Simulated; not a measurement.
Run report: NbCd3, geometry relaxation (part 1 of 2)

System: NbCd3 (Pm-3m, 4 atoms in the cell).
Method: DFT r2SCAN, scalar-relativistic, plane waves, PAW, no spin polarisation.

The structure was made by swapping elements on the sites of another compound; it need not be a known phase. It belongs to a series of runs on one base structure; here: Zn -> Cd on all its sites, cell and atoms relaxed. Figures and captions count atoms from 1; the log counts them from 0 in places.

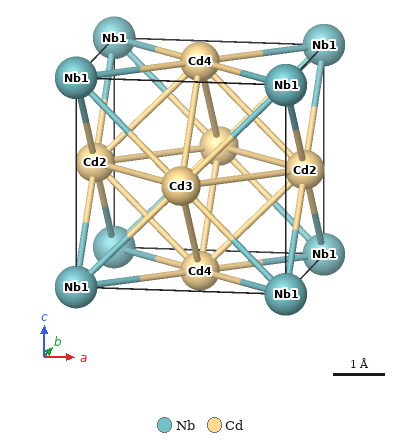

*The structure as given in the input (ball-and-stick view of the cell of the calculation, seen slightly off an axis; atoms are numbered from 1 in the order of the input). An atom can appear more than once, as a periodic image.*

**The input**
```yaml
crystal:
  lattice:
    - [4.2252788828, 0.0, 0.0]
    - [0.0, 4.2252788828, 0.0]
    - [0.0, 0.0, 4.2252788828]
  atoms:
    - { symbol: Nb, position: [0.0, 0.0, 0.0] }
    - { symbol: Cd, position: [0.0, 0.5, 0.5] }
    - { symbol: Cd, position: [0.5, 0.0, 0.5] }
    - { symbol: Cd, position: [0.5, 0.5, 0.0] }
basis:
  ecutwfc: 500
kpoints:
  mp_grid: { grid: [10, 10, 10] }
hamiltonian:
  xc: r2scan
scf:
  occupations: { method: gaussian, width: 0.1 }
output:
  forces: true
  stress: true
  eigenvalues: true
relax:
  adjacent_minimum: "off"
  f_tol: 0.01
  max_steps: 60
  cell: { stress_tol: 0.1 }
```

Hardware: 1 thread of Arm Neoverse V1, 24 GiB of memory available, shared host.

Launched with:
```bash
dft run input.yaml --threads 1 --pin off --max-ram 2560MiB --backend cpu --events-out ev --progress --plain --runs-dir out
```

**Output**
```
Engine: dft, aarch64-unknown-linux-gnu
Pseudopotentials: kind: paw
Pseudopotential: Nb, paw, valence charge 13, recommended cutoff 500 eV (meta_gga), Nb.paw
Pseudopotential: Cd, paw, valence charge 20, recommended cutoff 500 eV (meta_gga), Cd.paw
Functional definition: r2SCAN
  parameter k0 = 0.174
  parameter k1 = 0.065
  parameter a1 = 4.9479
  exchange = r2scan_x(k0 = k0, k1 = k1, a1 = a1)
  correlation = r2scan_c
Crystal: 4 atoms, lattice volume = 75.434 Å³
Basis set: ecut = 500 eV, 1935 PW (Γ), exchange–correlation on 128×128×128 points (64 copies of the dense FFT grid, shifted against one another)
Bands: 44, of which v1, the nominal top of the filled ones, is band 37 counted from 1 (36 counted from 0)
Symmetry: 48 space group operations
Space group: Pm-3m (ITA 221), of the structure as read, at distance tolerance 4.2e-5 Å
k-points: 56 of 1000
Non-local potential: Nb, projectors of the file, l = 0: 3, l = 1: 2, l = 2: 2, l = 3: 1
Non-local potential: Cd, projectors of the file, l = 0: 3, l = 1: 2, l = 2: 2, l = 3: 1
PAW form: soft (Blöchl's): semilocal exchange-correlation on the pseudo side does not see the compensation charge
PAW frozen core: Nb, regenerated for the run's functional (the file was generated under x = pbe(κ = 0.804, μ = 0.2195149727645171), c = pbe(β = 0.06672455060314922))
PAW frozen core: Cd, regenerated for the run's functional (the file was generated under x = pbe(κ = 0.804, μ = 0.2195149727645171), c = pbe(β = 0.06672455060314922))
PAW one-centre angular grid: Nb, 590 points (default); XC on 160 Gauss nodes
PAW one-centre angular grid: Cd, 590 points (default); XC on 160 Gauss nodes
Initial density: superposition of atomic densities (neutral atoms: chi_scale 0, normalization atom), corrected by the library's trained network
Initial wavefunctions: pseudopotential atomic-orbital guess
Functional: x = r2scan, c = r2scan; τ floored in thin density (d = 2e-4 eV/Å³)
SCF iter   1: F=—  HF=-29367.748302 eV  |F-HF|=—  |Δ(HF+E_count)|=         —  Δρ=1.08e-2  dr2=1.85e-1  dr2_τ=3.49e-2  ethr=1.77e-3  ⟨swp⟩=6.2  Hψ=8269  notcnv=0
preconditioner: auto → Resta (q_TF=auto, 2.713 Å⁻¹)  ε∞=6.6  [insulator: Δε(μ)=0.115 eV  Ē_g=11.565 eV  σ=0.100 eV  W_gap=0.58  n_scr=26 (ndim 8)  ℏωp=27.4 eV  f_vac=0.000  D(μ)=1.42/eV (n_scr^D=6)  ε∞_Penn≈6.6]
SCF iter   2: F=—  HF=-29367.725942 eV  |F-HF|=—  |Δ(HF+E_count)|=   2.24e-2  Δρ=3.94e-3  dr2=4.49e-3  dr2_τ=7.10e-3  ethr=2.54e-4  ⟨swp⟩=2.0  Hψ=3274  notcnv=0  defer=115
preconditioner: auto → Kerker (q_TF=auto, 2.713 Å⁻¹)  [metal: Δε(μ)=0.063 eV  Ē_g=11.421 eV  σ=0.100 eV  W_gap=0.35  n_scr=26 (ndim 8)  ℏωp=27.4 eV  f_vac=0.000  D(μ)=1.50/eV (n_scr^D=6)]
SCF iter   3: F=—  HF=-29367.727116 eV  |F-HF|=—  |Δ(HF+E_count)|=   1.17e-3  Δρ=2.30e-3  dr2=1.83e-3  dr2_τ=1.97e-4  ethr=6.15e-6  ⟨swp⟩=1.9  Hψ=2568  notcnv=0  defer=115
SCF iter   4: F=—  HF=-29367.727482 eV  |F-HF|=—  |Δ(HF+E_count)|=   3.66e-4  Δρ=3.69e-4  dr2=2.32e-4  dr2_τ=1.01e-5  ethr=2.50e-6  ⟨swp⟩=2.1  Hψ=3437  notcnv=0  defer=115
SCF iter   5: F=—  HF=-29367.727488 eV  |F-HF|=—  |Δ(HF+E_count)|=   5.85e-6  Δρ=1.40e-4  dr2=2.54e-5  dr2_τ=1.93e-6  ethr=3.17e-7  ⟨swp⟩=2.0  Hψ=2680  notcnv=0  defer=115
SCF iter   6: F=—  HF=-29367.727507 eV  |F-HF|=—  |Δ(HF+E_count)|=   1.93e-5  Δρ=3.54e-5  dr2=2.01e-6  dr2_τ=3.26e-7  ethr=3.48e-8  ⟨swp⟩=2.0  Hψ=3670  notcnv=0  defer=115
SCF iter   7: F=—  HF=-29367.727507 eV  |F-HF|=—  |Δ(HF+E_count)|=   3.16e-7  Δρ=1.08e-5  dr2=1.50e-7  dr2_τ=1.69e-8  ethr=2.76e-9  ⟨swp⟩=2.0  Hψ=2999  notcnv=0  defer=115
SCF iter   8: F=-29367.727507 eV  HF=-29367.727507 eV  |F-HF|=2.92e-9  |Δ(HF+E_count)|=   1.85e-8  Δρ=3.76e-6  dr2=1.17e-8  dr2_τ=1.67e-9  ethr=1.37e-10  ⟨swp⟩=8.5  Hψ=8541  notcnv=0
SCF 1 converged in 8 iterations: F = -29367.727507 eV  dr2 = 1.17e-8
  greatest PAW one-centre occupation: 1.001 electrons in one spin orbital (limit 2), on the Cd atom at site 3 (counted from 0), in its partial waves of l = 0
relax step   1: F+E_penalty+E_count = -29367.72750747 eV  Δ(F+E_penalty+E_count) = +0.000e0 eV  max|allowed force component| = 8.862e-29 eV/Å  Δτ_max = 0.0000 Å  P = +3.735 GPa  Ω = 75.434 Å³  (8 SCF iters, dr2 threshold 1.00e-7 eV, accepted)
Crystal: 4 atoms, lattice volume = 82.021 Å³
Basis set: ecut = 500 eV, 2103 PW (Γ), exchange–correlation on 128×128×128 points (64 copies of the dense FFT grid, shifted against one another)
Initial density: handed on by an earlier stage of this run
Initial wavefunctions: those handed on with the density
iter 1 solved again at ethr=7.92e-5 eV; its pass at ethr=3.10e-3 eV (dr2=5.78e-2 eV) is discarded
SCF iter   1: F=—  HF=-29366.932501 eV  |F-HF|=—  |Δ(HF+E_count)|=         —  Δρ=9.09e-3  dr2=6.17e-2  dr2_τ=6.27e-1  ethr=7.92e-5  ⟨swp⟩=1.0  Hψ=10832  notcnv=0
preconditioner: auto → Kerker (q_TF=auto, 2.676 Å⁻¹)  [metal: Δε(μ)=0.056 eV  Ē_g=10.982 eV  σ=0.100 eV  W_gap=0.29  n_scr=26 (ndim 8)  ℏωp=26.3 eV  f_vac=0.000  D(μ)=1.59/eV (n_scr^D=6)]
SCF iter   2: F=—  HF=-29367.691921 eV  |F-HF|=—  |Δ(HF+E_count)|=   7.59e-1  Δρ=3.96e-3  dr2=3.08e-2  dr2_τ=2.25e-3  ethr=7.92e-5  ⟨swp⟩=2.0  Hψ=4928  notcnv=0
SCF iter   3: F=—  HF=-29367.688017 eV  |F-HF|=—  |Δ(HF+E_count)|=   3.90e-3  Δρ=2.02e-3  dr2=7.31e-3  dr2_τ=1.67e-4  ethr=4.22e-5  ⟨swp⟩=1.1  Hψ=2786  notcnv=0
SCF iter   4: F=—  HF=-29367.687776 eV  |F-HF|=—  |Δ(HF+E_count)|=   2.41e-4  Δρ=7.24e-4  dr2=8.26e-4  dr2_τ=2.20e-5  ethr=1.00e-5  ⟨swp⟩=2.0  Hψ=2542  notcnv=0
SCF iter   5: F=—  HF=-29367.687734 eV  |F-HF|=—  |Δ(HF+E_count)|=   4.20e-5  Δρ=2.18e-4  dr2=5.68e-5  dr2_τ=1.93e-6  ethr=1.13e-6  ⟨swp⟩=2.0  Hψ=3710  notcnv=0
SCF iter   6: F=—  HF=-29367.687748 eV  |F-HF|=—  |Δ(HF+E_count)|=   1.36e-5  Δρ=7.35e-5  dr2=7.27e-6  dr2_τ=2.04e-7  ethr=7.79e-8  ⟨swp⟩=2.4  Hψ=3085  notcnv=0
SCF iter   7: F=—  HF=-29367.687748 eV  |F-HF|=—  |Δ(HF+E_count)|=   7.01e-7  Δρ=2.24e-5  dr2=5.92e-7  dr2_τ=4.47e-8  ethr=9.96e-9  ⟨swp⟩=2.5  Hψ=3480  notcnv=0
SCF iter   8: F=-29367.687748 eV  HF=-29367.687749 eV  |F-HF|=1.16e-7  |Δ(HF+E_count)|=   2.31e-7  Δρ=1.11e-5  dr2=1.56e-7  dr2_τ=8.97e-9  ethr=5.48e-10  ⟨swp⟩=7.2  Hψ=8742  notcnv=0
SCF 2 converged in 8 iterations: F = -29367.687748 eV  dr2 = 1.56e-7
relax step   2: F+E_penalty+E_count = -29367.68774838 eV  Δ(F+E_penalty+E_count) = +3.976e-2 eV  max|allowed force component| = 2.071e-29 eV/Å  Δτ_max = 0.0000 Å  P = -4.731 GPa  Ω = 82.021 Å³  energy of the carried Pulay correction = -4.751e-3 eV  (8 SCF iters, dr2 threshold 4.00e-7 eV, rejected (line search))
Crystal: 4 atoms, lattice volume = 78.204 Å³
iter 1 solved again at ethr=1.74e-5 eV; its pass at ethr=3.10e-3 eV (dr2=1.27e-2 eV) is discarded
SCF iter   1: F=—  HF=-29367.489459 eV  |F-HF|=—  |Δ(HF+E_count)|=         —  Δρ=4.31e-3  dr2=1.34e-2  dr2_τ=1.91e-1  ethr=1.74e-5  ⟨swp⟩=1.0  Hψ=10557  notcnv=0
preconditioner: auto → Kerker (q_TF=auto, 2.697 Å⁻¹)  [metal: Δε(μ)=0.068 eV  Ē_g=11.128 eV  σ=0.100 eV  W_gap=0.37  n_scr=26 (ndim 8)  ℏωp=26.9 eV  f_vac=0.000  D(μ)=1.55/eV (n_scr^D=6)]
SCF iter   2: F=—  HF=-29367.753943 eV  |F-HF|=—  |Δ(HF+E_count)|=   2.64e-1  Δρ=1.66e-3  dr2=5.59e-3  dr2_τ=2.35e-4  ethr=1.74e-5  ⟨swp⟩=2.0  Hψ=4928  notcnv=0
SCF iter   3: F=—  HF=-29367.753399 eV  |F-HF|=—  |Δ(HF+E_count)|=   5.44e-4  Δρ=8.75e-4  dr2=1.12e-3  dr2_τ=7.23e-5  ethr=7.66e-6  ⟨swp⟩=1.5  Hψ=2524  notcnv=0
SCF iter   4: F=—  HF=-29367.753510 eV  |F-HF|=—  |Δ(HF+E_count)|=   1.12e-4  Δρ=4.13e-4  dr2=2.62e-4  dr2_τ=1.21e-5  ethr=1.54e-6  ⟨swp⟩=1.4  Hψ=2493  notcnv=0
SCF iter   5: F=—  HF=-29367.753508 eV  |F-HF|=—  |Δ(HF+E_count)|=   2.30e-6  Δρ=8.96e-5  dr2=1.30e-5  dr2_τ=3.16e-7  ethr=3.59e-7  ⟨swp⟩=2.0  Hψ=3778  notcnv=0
SCF iter   6: F=—  HF=-29367.753507 eV  |F-HF|=—  |Δ(HF+E_count)|=   6.78e-7  Δρ=4.56e-5  dr2=4.21e-6  dr2_τ=1.40e-7  ethr=1.78e-8  ⟨swp⟩=2.3  Hψ=3180  notcnv=0
SCF iter   7: F=—  HF=-29367.753500 eV  |F-HF|=—  |Δ(HF+E_count)|=   6.88e-6  Δρ=1.16e-5  dr2=1.15e-7  dr2_τ=7.09e-9  ethr=5.77e-9  ⟨swp⟩=2.0  Hψ=2733  notcnv=0
SCF iter   8: F=—  HF=-29367.753500 eV  |F-HF|=—  |Δ(HF+E_count)|=   3.93e-8  Δρ=2.62e-6  dr2=8.52e-9  dr2_τ=4.71e-10  ethr=1.57e-10  ⟨swp⟩=2.0  Hψ=3619  notcnv=0
SCF iter   9: F=—  HF=-29367.753500 eV  |F-HF|=—  |Δ(HF+E_count)|=  8.40e-10  Δρ=6.69e-7  dr2=6.01e-10  dr2_τ=9.61e-12  ethr=1.17e-11  ⟨swp⟩=2.0  Hψ=3741  notcnv=0
SCF iter  10: F=-29367.753500 eV  HF=-29367.753500 eV  |F-HF|=1.09e-11  |Δ(HF+E_count)|=  9.46e-11  Δρ=1.68e-7  dr2=2.06e-11  dr2_τ=4.69e-13  ethr=1.00e-12  ⟨swp⟩=4.2  Hψ=7858  notcnv=0
SCF 3 converged in 10 iterations: F = -29367.753500 eV  dr2 = 2.06e-11
  greatest PAW one-centre occupation: 1.001 electrons in one spin orbital (limit 2), on the Cd atom at site 1 (counted from 0), in its partial waves of l = 0
relax step   3: F+E_penalty+E_count = -29367.75350044 eV  Δ(F+E_penalty+E_count) = -2.599e-2 eV  max|allowed force component| = 4.615e-29 eV/Å  Δτ_max = 0.0000 Å  P = -0.348 GPa  Ω = 78.204 Å³  energy of the carried Pulay correction = -2.048e-3 eV  (10 SCF iters, accepted)
Crystal: 4 atoms, lattice volume = 77.960 Å³
iter 1 solved again at ethr=6.05e-8 eV; its pass at ethr=3.10e-3 eV (dr2=4.42e-5 eV) is discarded
SCF iter   1: F=—  HF=-29367.752806 eV  |F-HF|=—  |Δ(HF+E_count)|=         —  Δρ=3.14e-4  dr2=7.04e-5  dr2_τ=8.45e-4  ethr=6.05e-8  ⟨swp⟩=2.0  Hψ=10156  notcnv=0
preconditioner: auto → Kerker (q_TF=auto, 2.699 Å⁻¹)  [metal: Δε(μ)=0.063 eV  Ē_g=11.189 eV  σ=0.100 eV  W_gap=0.34  n_scr=26 (ndim 8)  ℏωp=26.9 eV  f_vac=0.000  D(μ)=1.56/eV (n_scr^D=6)]
SCF iter   2: F=—  HF=-29367.753965 eV  |F-HF|=—  |Δ(HF+E_count)|=   1.16e-3  Δρ=1.27e-4  dr2=3.14e-5  dr2_τ=1.52e-6  ethr=6.05e-8  ⟨swp⟩=2.0  Hψ=4516  notcnv=0
SCF iter   3: F=—  HF=-29367.753961 eV  |F-HF|=—  |Δ(HF+E_count)|=   3.73e-6  Δρ=6.50e-5  dr2=6.70e-6  dr2_τ=3.15e-7  ethr=4.30e-8  ⟨swp⟩=1.4  Hψ=2494  notcnv=0
SCF iter   4: F=—  HF=-29367.753961 eV  |F-HF|=—  |Δ(HF+E_count)|=   2.55e-7  Δρ=2.78e-5  dr2=1.18e-6  dr2_τ=4.53e-8  ethr=9.17e-9  ⟨swp⟩=1.8  Hψ=2542  notcnv=0
SCF iter   5: F=-29367.753961 eV  HF=-29367.753961 eV  |F-HF|=5.22e-9  |Δ(HF+E_count)|=   3.16e-8  Δρ=6.15e-6  dr2=5.38e-8  dr2_τ=1.70e-9  ethr=4.16e-10  ⟨swp⟩=5.0  Hψ=8862  notcnv=0
SCF 4 converged in 5 iterations: F = -29367.753961 eV  dr2 = 5.38e-8
  greatest PAW one-centre occupation: 1.001 electrons in one spin orbital (limit 2), on the Cd atom at site 2 (counted from 0), in its partial waves of l = 0
relax step   4: F+E_penalty+E_count = -29367.75396133 eV  Δ(F+E_penalty+E_count) = -4.609e-4 eV  max|allowed force component| = 9.729e-30 eV/Å  Δτ_max = 0.0000 Å  P = -0.022 GPa  Ω = 77.960 Å³  energy of the carried Pulay correction = -1.870e-3 eV  (5 SCF iters, dr2 threshold 3.04e-7 eV, accepted)
Initial wavefunctions: pseudopotential atomic-orbital guess (no wavefunctions were taken with the density)
iter 1 solved again at ethr=7.87e-9 eV; its pass at ethr=3.10e-3 eV (dr2=5.74e-6 eV) is discarded
SCF iter   1: F=—  HF=-29367.755965 eV  |F-HF|=—  |Δ(HF+E_count)|=         —  Δρ=1.05e-4  dr2=1.10e-6  dr2_τ=1.28e-5  ethr=7.87e-9  ⟨swp⟩=3.9  Hψ=14911  notcnv=0
preconditioner: auto → Kerker (q_TF=auto, 2.699 Å⁻¹)  [metal: Δε(μ)=0.063 eV  Ē_g=11.193 eV  σ=0.100 eV  W_gap=0.34  n_scr=26 (ndim 8)  ℏωp=26.9 eV  f_vac=0.000  D(μ)=1.56/eV (n_scr^D=6)]
SCF iter   2: F=—  HF=-29367.755968 eV  |F-HF|=—  |Δ(HF+E_count)|=   3.25e-6  Δρ=5.57e-5  dr2=3.24e-7  dr2_τ=2.98e-7  ethr=1.51e-9  ⟨swp⟩=2.9  Hψ=4439  notcnv=0
SCF iter   3: F=—  HF=-29367.755969 eV  |F-HF|=—  |Δ(HF+E_count)|=   8.61e-7  Δρ=4.80e-6  dr2=1.11e-8  dr2_τ=3.08e-9  ethr=4.44e-10  ⟨swp⟩=2.1  Hψ=3743  notcnv=0
SCF iter   4: F=—  HF=-29367.755969 eV  |F-HF|=—  |Δ(HF+E_count)|=   7.81e-9  Δρ=1.38e-6  dr2=3.34e-9  dr2_τ=5.09e-11  ethr=1.52e-11  ⟨swp⟩=3.0  Hψ=4372  notcnv=0
SCF iter   5: F=—  HF=-29367.755969 eV  |F-HF|=—  |Δ(HF+E_count)|=  1.89e-10  Δρ=5.92e-7  dr2=3.44e-10  dr2_τ=5.34e-11  ethr=4.57e-12  ⟨swp⟩=2.3  Hψ=3517  notcnv=0
SCF iter   6: F=-29367.755969 eV  HF=-29367.755969 eV  |F-HF|=7.28e-12  |Δ(HF+E_count)|=  1.71e-10  Δρ=1.44e-7  dr2=2.35e-11  dr2_τ=6.47e-12  ethr=1.00e-12  ⟨swp⟩=4.0  Hψ=7188  notcnv=0
SCF 5 converged in 6 iterations: F = -29367.755969 eV  dr2 = 2.35e-11
relax step   5: F+E_penalty+E_count = -29367.75596912 eV  Δ(F+E_penalty+E_count) = -2.008e-3 eV  max|allowed force component| = 1.295e-29 eV/Å  Δτ_max = 0.0000 Å  P = -0.005 GPa  Ω = 77.960 Å³  stress off target by 4.60e-3 GPa  SCF on the basis re-selected at this cell (its energy is not comparable with the rows above)  (6 SCF iters)
```

Run time: the r2SCAN cell relaxation behind this (4 atoms in its input) took 1.9 min (wall time) on one thread of Arm Neoverse V1. The machine was shared, so the time is rough. The program was a development build.
